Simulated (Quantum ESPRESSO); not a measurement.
# AgBr (Fm-3m): interpolated phonons against the q mesh, part 4 of 4

How many wavevectors do the phonons of AgBr (Fm-3m) need?

Quantum ESPRESSO 7.5; DFT LDA, scalar-relativistic, plane waves, JTH PAW pseudopotentials.

So far. Step 9 (Zone-centre analysis): The rule moves no optical mode by more than 0.1 cm⁻¹. Step 10 (Modes along a direction of q (1 0 0)): The field moves one mode, from 98 to 133 cm⁻¹; the others stay. The relaxed cell has a = 5.584 Å (conventional setting).

The database entry behind the starting cell differs from later determinations by our own check (about 0.6 % short of the room-temperature cell), so it need not match the best structure at ambient conditions.

### Step 23. Dispersion, q mesh 3×3×3

From the force constants any wavevector is cheap; points of the mesh come back as solved, but for the sum rule and, in polar crystals, the LO-TO term at Γ; the rest is interpolation.

The input, matdyn.in:

```
 &input
    asr='simple',
    flfrc='x.fc',
    flfrq='x.freq',
    flvec='x.modes',
    q_in_band_form=.true.,
    q_in_cryst_coord=.true.,
 /
8
  0.0000000   0.0000000   0.0000000  12  ! GAMMA
  0.0000000   0.5000000   0.5000000  12  ! X
  0.0000000   0.6250000   0.3750000   1  ! U
 -0.3750000   0.3750000  -0.0000000  12  ! K
  0.0000000   0.0000000   0.0000000  12  ! GAMMA
  0.0000000   0.5000000  -0.0000000  12  ! L
 -0.2500000   0.5000000   0.2500000  12  ! W
  0.0000000   0.5000000   0.5000000   1  ! X
```

Run with:

```
> matdyn.x -in matdyn.in > matdyn.out
```

The program printed:

```text
[banner, memory and clock lines left out]
Program MATDYN v.7.5

 mass for atomic type   1 not given; uses mass from file x.fc
 mass for atomic type   2 not given; uses mass from file x.fc
```

The job ended after 0.65 s (1 thread of Intel Xeon 6975P-C (Granite Rapids), shared host).

Matdyn.x, sum rule simple. Phonon branches along the path, in cm⁻¹:

```csv
point,branch 1,branch 2,branch 3,branch 4,branch 5,branch 6
Γ,0,0,0,98,98,133
X,36,36,51,125,125,152
U,45,47,69,106,130,143
jump to K,45,47,69,106,130,143
Γ,0,0,0,98,98,133
L,52,52,74,74,105,144
W,44,44,83,99,137,137
X,36,36,51,125,125,152
```

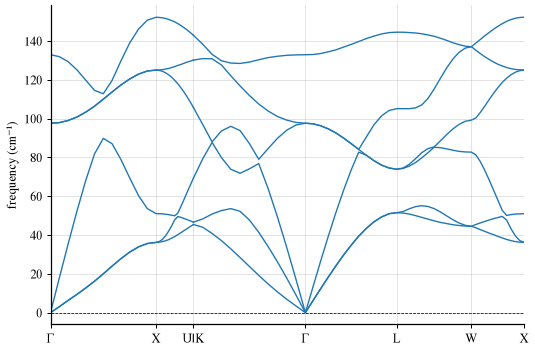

Phonon branches along the path.

### Step 24. Sums over the zone, q mesh 3×3×3

Sums over the zone need many more wavevectors than were solved, so the interpolation is sampled on a dense mesh.

The input, matdyn.in:

```
 &input
    asr='simple',
    flfrc='x.fc',
    dos=.true.,
    fldos='x.dos',
    nk1=14,
    nk2=14,
    nk3=14,
    deltaE=1.0,
 /
```

Run with:

```
> matdyn.x -in matdyn.in > matdyn.out
```

The program printed:

```text
[banner, memory and clock lines left out]
Program MATDYN v.7.5

 mass for atomic type   1 not given; uses mass from file x.fc
 mass for atomic type   2 not given; uses mass from file x.fc
```

The job ended after 1.6 s (1 thread).

This step gave:

* zero-point energy per atom: 15.72 meV
* heat capacity at 300 K: 24.54 J/(mol atoms K)
* vibrational entropy at 300 K: 50.58 J/(mol atoms K)

The phonon density of states has structure finer than the step of the table below, so its rows give means over 5 cm⁻¹, whole bins alone (the curve runs from 0 to 153 cm⁻¹). Peaks (cm⁻¹: height): total 44.0: 0.0878, 53.0: 0.0904, 74.0: 0.0880, 95.0: 0.0629, 130.0: 0.0575, 142.0: 0.0950; Ag 44.0: 0.0551, 50.0: 0.0411, 74.0: 0.0752, 95.0: 0.0397; Br 53.0: 0.0513, 142.0: 0.0850.

Tetrahedra. The phonon density of states by wavenumber; means over each step; values in 1/cm⁻¹/cell:

```csv
wavenumber (cm⁻¹),total,Ag,Br
5,4.2e-4,2.4e-4,1.8e-4
10,0.00309,0.00178,0.00131
15,0.00719,0.00419,0.00301
20,0.0128,0.00755,0.00526
25,0.0192,0.0115,0.00769
30,0.0284,0.0174,0.0110
35,0.0443,0.0279,0.0164
40,0.0656,0.0418,0.0238
45,0.0750,0.0444,0.0306
50,0.0733,0.0389,0.0344
55,0.0722,0.0329,0.0393
60,0.0222,0.0132,0.00897
65,0.0171,0.0131,0.00400
70,0.0371,0.0301,0.00695
75,0.0715,0.0582,0.0133
80,0.0481,0.0378,0.0103
85,0.0320,0.0230,0.00893
90,0.0414,0.0258,0.0156
95,0.0585,0.0355,0.0230
100,0.0521,0.0259,0.0262
105,0.0495,0.0253,0.0241
110,0.0410,0.0175,0.0235
115,0.0355,0.0130,0.0225
120,0.0350,0.0110,0.0239
125,0.0426,0.0112,0.0314
130,0.0536,0.0115,0.0421
135,0.0480,0.00743,0.0405
140,0.0802,0.00965,0.0706
145,0.0332,0.00362,0.0296
150,0.00449,7.5e-4,0.00375
```

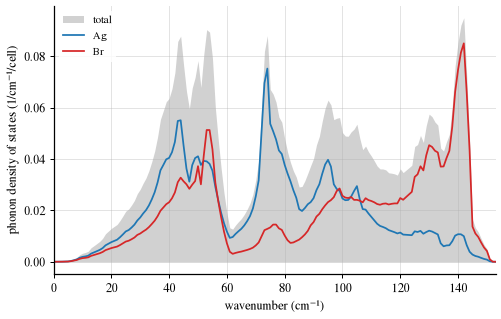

Phonon density of states against wavenumber.

### Step 25. The two compared: q mesh 4x4x4 and q mesh 3x3x3

Numbers from this step:

```yaml
root_mean_square_difference_on_the_path: 2.4 cm⁻¹
largest_difference_on_the_path: 7 cm⁻¹
```

The two runs side by side. Further quantities:

```csv
quantity,q mesh 4x4x4,q mesh 3x3x3
"CPU time (s, shared host)",5400,2300
```

### Step 26. Results

* space group after relaxation: Fm-3m
* volume per atom: 21.8 Å³
* gap on the k-mesh: 0.375 eV
* highest optical zone-centre mode (no LO-TO term): 97.6 cm⁻¹
* highest mode moved by the LO-TO term (probably not converged in the k mesh): 132.9 cm⁻¹
* mean high-frequency dielectric constant (probably not converged in the k mesh): 6.88
* largest Born charge in size (third of the trace) (probably not converged in the k mesh): 1.51 e
* mean static dielectric constant (probably not converged in the k mesh): 12.7
* q mesh: 4×4×4
* lowest mode on the q mesh (acoustic ones at the zone centre apart): 23.7 cm⁻¹
* zero-point energy per atom: 15.8 meV
* heat capacity at 300 K: 24.5 J/(mol atoms K)
* vibrational entropy at 300 K: 50.4 J/(mol atoms K)
* imaginary modes on the q mesh: none

What this shows: On the path the q mesh 1x1x1 and the q mesh 4x4x4 part by 26.6 cm⁻¹ in the root mean square and 62 cm⁻¹ at most; the first costs 4 % of the second's CPU time. On the path the q mesh 2x2x2 and the q mesh 4x4x4 part by 3.2 cm⁻¹ in the root mean square and 12 cm⁻¹ at most; the first costs 14 % of the second's CPU time. On the path the q mesh 3x3x3 and the q mesh 4x4x4 part by 2.4 cm⁻¹ in the root mean square and 7 cm⁻¹ at most; the first costs 43 % of the second's CPU time. The two densest meshes agree within a few cm⁻¹, so the bands are converged to that level. Each mesh is exact only on its own points: even meshes hold the zone-boundary points at one half, odd ones interpolate them. AgBr (Fm-3m) is dynamically stable on the 4×4×4 mesh; its spectrum reaches 148 cm⁻¹. At the LDA level the optical modes of AgBr (Fm-3m) at the zone centre (no LO-TO term) lie at 98 cm⁻¹. Along the directions run, the highest mode that the macroscopic field moves lies at 133 cm⁻¹. Lattice motion raises the mean dielectric constant from 6.877 to 12.75. ε∞, the Born charges and what follows from them are probably not converged in the k mesh. The Lyddane-Sachs-Teller relation holds: (ωLO/ωTO)² is 1.85 and ε₀/ε∞ is 1.85. These are harmonic frequencies at zero temperature: anharmonic shifts and linewidths and thermal expansion are left out.

[Host names and launcher messages were left out of these logs when they were recorded.]

[Logs are printed without paths, hosts, clocks, repeated set-up lines and the standing remarks that a program may print on its own settings, such as how far it seeks lower states.]

[Hosts, paths, dates, database ids (printed as entryN), source tags and the programs' standing remarks are cut or masked in the printed files.]
